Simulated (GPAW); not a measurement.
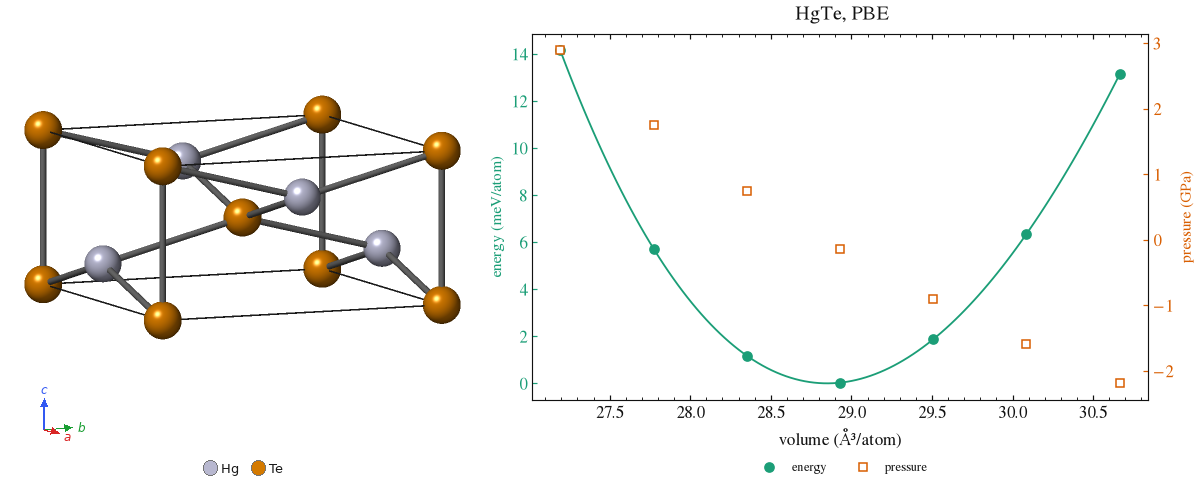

The picture above shows the energy and pressure against volume for HgTe, space group I-4m2 (No. 119). The conventional cell is drawn beside the plot.

Starting cell:
```yaml
crystal:
  lattice:
    - [-3.04560, 3.04560, 1.55941]
    - [3.04560, -3.04560, 1.55941]
    - [3.04560, 3.04560, -1.55941]
  atoms:
    - { symbol: Hg, position: [0.75000, 0.25000, 0.50000] }
    - { symbol: Te, position: [0.00000, 0.00000, 0.00000] }
```

Computed with GPAW 26.7.0: PAW DFT in plane waves, on a grid or in atomic orbitals, no spin polarisation; energies at scaled volumes of the given cell, shape and fractions fixed, counted from the fit's minimum, third-order Birch-Murnaghan fit. Level: PBE.

- k mesh: 10×10×10
- occupations: Fermi–Dirac
- smearing width: 0.05 eV
- potentials: GPAW PAW data sets (gpaw data 1.2.1)
- wave cutoff: 600 eV
- program settings: basis pw

> How stiff is the solid, and where is its volume at rest?

A third-order Birch–Murnaghan fit gives V0 = 28.85 Å³/atom, B0 = 42 GPa and B′ = 5.4.

> Read off the course of the pressure.

It falls from 2.89 GPa at volume 27.19 Å³/atom to −2.19 GPa at 30.66 Å³/atom, and changes sign near 28.84 Å³/atom.

Limits of the calculation: spin-orbit coupling left out, heavy elements; shape and atomic fractions are frozen while scaling, which makes layered, chain and framework solids too stiff.

The computed values:

| volume (Å³/atom) | energy (meV/atom) | pressure (GPa) |
| --- | --- | --- |
| 27.19 | 14.15 | 2.89 |
| 27.77 | 5.73 | 1.75 |
| 28.35 | 1.18 | 0.75 |
| 28.93 | 0.03 | −0.14 |
| 29.51 | 1.87 | −0.91 |
| 30.09 | 6.35 | −1.59 |
| 30.66 | 13.14 | −2.19 |

Timing: the PBE equation of state behind this (2 atoms in its input) took 7.1 min (wall time) on one thread of AMD EPYC 7R43 (Zen 3). The host was shared, so the time is rough.
